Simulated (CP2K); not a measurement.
**Two attempts at C5H6 (cyclopentadiene)**

Aim: energy and forces of C5H6 (cyclopentadiene) at GFN2-xTB.

The calculation is run with CP2K 2026.2.

**What was measured.**

From NIST CCCBDB, for the gas: dipole moment 0.42 D.

How close the calculation comes is told at the end.

### 1 Starting point

C5H6: 11 atoms, total charge 0, spin state singlet. SMILES: `C1=CCC=C1`. The shape is that of a PBE0-D4/def2-TZVP optimisation.

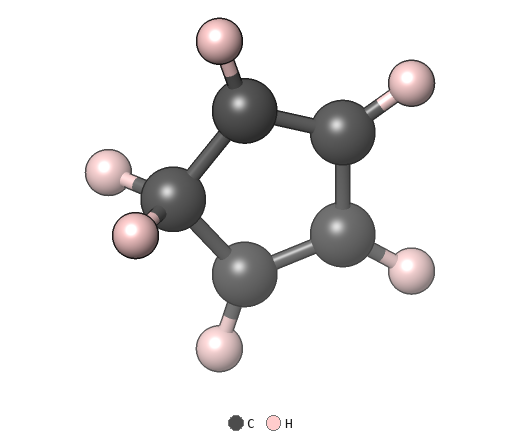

The structure, seen from a chosen angle (carbon dark grey, hydrogen pink).

### 2 Try one

Input file job.inp:

```
&FORCE_EVAL
    METHOD Quickstep
    &DFT
        &QUICKSTEP
            METHOD XTB
            EPS_DEFAULT 1.0E-10
            &XTB
                GFN_TYPE TBLITE
                &TBLITE
                    METHOD GFN2
                &END
                CHECK_ATOMIC_CHARGES F
            &END
        &END
        &POISSON
            PERIODIC NONE
            POISSON_SOLVER ANALYTIC
        &END
        &SCF
            SCF_GUESS ATOMIC
            EPS_SCF 1.0E-06
            MAX_SCF 150
            ADDED_MOS 8
            &DIAGONALIZATION
                ALGORITHM STANDARD
            &END
            &MIXING
                METHOD DIRECT_P_MIXING
                ALPHA 0.4
            &END
        &END
        &PRINT
            &MOMENTS
                PERIODIC F
                REFERENCE COM
                MAX_MOMENT 1
            &END
            &MO ON
                ENERGIES T
                OCCUPATION_NUMBERS T
                NDIGITS 6
                &EACH
                    QS_SCF 0
                &END
                ADD_LAST NUMERIC
            &END
            &HIRSHFELD OFF
            &END
        &END
    &END
    &SUBSYS
        &CELL
            ABC 16.1 14.3 16.2
            PERIODIC NONE
        &END
        &COORD
            SCALED T
            C    0.43416460   0.55340559   0.49749691
            C    0.46291615   0.52402098   0.57080556
            C    0.55136335   0.49463636   0.56138580
            C    0.56874845   0.51161538   0.47213889
            C    0.50009627   0.54569930   0.43604012
            H    0.37213975   0.57893706   0.48498457
            H    0.42892236   0.52129371   0.62831790
            H    0.56064907   0.42106294   0.57843519
            H    0.59298447   0.53504895   0.60152160
            H    0.62786025   0.49796503   0.44284259
            H    0.49368634   0.56472727   0.37168210
        &END
    &END
    &PRINT
        &FORCES ON
        &END
    &END
&END
&GLOBAL
    PROJECT job
    RUN_TYPE ENERGY_FORCE
    PRINT_LEVEL MEDIUM
&END
```

Run with:

```
$ OMP_NUM_THREADS=1 cp2k.psmp job.inp > job.out
```

Standard output:

```text
Possible matches for unknown subsection

 QUICKSTEP

   keyword UKS in section %__ROOT__%FORCE_EVAL%DFT score:  104
   keyword MULTIP in section %__ROOT__%FORCE_EVAL%DFT score:  104
   keyword ROKS in section %__ROOT__%FORCE_EVAL%DFT score:  103
   enum MULLIKEN in section %__ROOT__%FORCE_EVAL%DFT for keyword PLUS_U_METHOD score:  103
   keyword SUBCELLS in section %__ROOT__%FORCE_EVAL%DFT score:  103

 *******************************************************************************
 *   ___                                                                       *
 *  /   \                                                                      *
 * [ABORT]                                                                     *
 *  \___/               unknown subsection QUICKSTEP of section DFT            *
 *    |                                                                        *
 *  O/|                                                                        *
 * /| |                                                                        *
 * / \                                               input/input_parsing.F:192 *
 *******************************************************************************

 ===== Routine Calling Stack =====

            4 section_vals_parse
            3 section_vals_parse
            2 section_vals_parse
            1 read_input

Program received signal SIGABRT: Process abort signal.

Backtrace for this error:
#0  0x4eaa1813f957 in ???
#1  0x4eaa389f4cac in __pthread_kill_implementation
#2  0x4eaa3899bfb7 in raise
#3  0x4eaa38985d37 in abort
#4  0x4eaa18812d83 in ???
#5  0x4eaa18814297 in ???
#6  0x4eaa18983e77 in ???
#7  0x4eaa189838f7 in ???
#8  0x4eaa189838f7 in ???
#9  0x4eaa18259807 in ???
#10  0x4eaa18ac4e8b in ???
#11  0x4eaa18ac9d0b in ???
#12  0x4eaa181e0db3 in ???
#13  0x4eaa181def13 in ???
#14  0x4eaa38986573 in __libc_start_call_main
#15  0x4eaa38986657 in __libc_start_main_impl
#16  0x4eaa181df06f in ???
#17  0xffffffffffffffff in ???
```

Run time: 0.46 s. Hardware: 1 thread of Arm Neoverse N1, shared host; peak memory 0.13 GiB.

### 3 What went wrong

The input was rejected.

The log says `\___/               unknown subsection QUICKSTEP of section DFT`. The fault: unknown section.

### 4 Try two

Input file mol.inp:

```
&GLOBAL
   PROJECT mol
   RUN_TYPE ENERGY_FORCE
   PRINT_LEVEL MEDIUM
&END

&FORCE_EVAL
   METHOD QS
   &DFT
      CHARGE 0
      MULTIPLICITY 1
      &QS
         METHOD XTB
         EPS_DEFAULT 1.0E-10
         &XTB
            GFN_TYPE TBLITE
            &TBLITE
               METHOD GFN2
            &END
            CHECK_ATOMIC_CHARGES F
         &END
      &END
      &POISSON
         PERIODIC NONE
         POISSON_SOLVER ANALYTIC
      &END
      &SCF
         SCF_GUESS ATOMIC
         EPS_SCF 1.0E-06
         MAX_SCF 150
         ADDED_MOS 8
         &DIAGONALIZATION
            ALGORITHM STANDARD
         &END
         &MIXING
            METHOD DIRECT_P_MIXING
            ALPHA 0.4
         &END
      &END
      &PRINT
         &MOMENTS
            PERIODIC F
            REFERENCE COM
            MAX_MOMENT 1
         &END
         &MO ON
            ENERGIES T
            OCCUPATION_NUMBERS T
            NDIGITS 6
            &EACH
               QS_SCF 0
            &END
            ADD_LAST NUMERIC
         &END
         &HIRSHFELD OFF
         &END
      &END
   &END
   &SUBSYS
      &CELL
         ABC [angstrom] 16.1 14.3 16.2
         PERIODIC NONE
      &END
      &COORD
         SCALED T
         C    0.43416460   0.55340559   0.49749691
         C    0.46291615   0.52402098   0.57080556
         C    0.55136335   0.49463636   0.56138580
         C    0.56874845   0.51161538   0.47213889
         C    0.50009627   0.54569930   0.43604012
         H    0.37213975   0.57893706   0.48498457
         H    0.42892236   0.52129371   0.62831790
         H    0.56064907   0.42106294   0.57843519
         H    0.59298447   0.53504895   0.60152160
         H    0.62786025   0.49796503   0.44284259
         H    0.49368634   0.56472727   0.37168210
      &END
   &END
   &PRINT
      &FORCES ON
      &END
   &END
&END
```

Run with:

```
$ OMP_NUM_THREADS=1 cp2k.psmp -i mol.inp > mol.out 2>&1
```

Standard output:

```text
CP2K| version string:                                       CP2K version 2026.2
 CP2K| Input file name                                                   mol.inp

 GLOBAL| Basis set file name                                           BASIS_SET
 GLOBAL| Potential file name                                           POTENTIAL
 GLOBAL| Coordinate file name                                      __STD_INPUT__
 GLOBAL| Method name                                                        CP2K
 GLOBAL| Project name                                                        mol
 GLOBAL| Run type                                                   ENERGY_FORCE
 GLOBAL| FFT library                                                       FFTW3
 GLOBAL| Diagonalization library                                       ScaLAPACK
 GLOBAL| Global print level                                               MEDIUM
 GLOBAL| Total number of message passing processes                             1
 GLOBAL| Number of threads for this process                                    1
 GLOBAL| CPU model name                                                  UNKNOWN

[... 48 lines left out ...]
 xTB| tblite SCC mixer min weight:                                     1.000E+00
[... 1 line left out ...]
 xTB| tblite SCC mixer weight factor:                                  1.000E-02
[... 118 lines left out ...]
  *** SCF run converged in    11 steps ***
[... 2 lines left out ...]
  Repulsive potential energy:                                   0.25026646892403
[... 1 line left out ...]
  Self-consistent dispersion energy:                           -0.00611914709136
[... 2 lines left out ...]
  Electronic entropic energy:                                  -0.00000000000000
[... 2 lines left out ...]
  Total energy:                                               -13.71393768721645
[... 12 lines left out ...]
 TB_DIPOLE| Dipole type                                             non-periodic
[... 1 line left out ...]
 TB_DIPOLE| Moment [a.u.]           0.18086982      -0.10476974       0.20445205
[... 1 line left out ...]
 TB_DIPOLE| Derivative [a.u.]       0.00000000       0.00000000       0.00000000
[... 55 lines left out ...]
 -------------------------------------------------------------------------------
```

Run time: 0.42 s. Hardware: 1 thread of Arm Neoverse N1, shared host; peak memory 0.14 GiB.

### 5 Outcome

Level: GFN2-xTB.

| quantity | value |
| --- | --- |
| total energy | -13.71394 Eh |
| dipole moment (from atomic charges alone) | 0.74 D |
| HOMO energy | -10.12 eV |
| LUMO energy | -6.32 eV |
| HOMO–LUMO gap | 3.81 eV |
| largest force on an atom | 0.423 eV/Å |

In words: Mulliken charges run from -0.06 on C3 to +0.06 on H8. The largest force is 0.42 eV/Å: the shape isn't a stationary point for this species at this level. Experiment gives 0.42 D for the dipole moment (NIST CCCBDB), so the computed value is 0.32 D (77 %) too high.
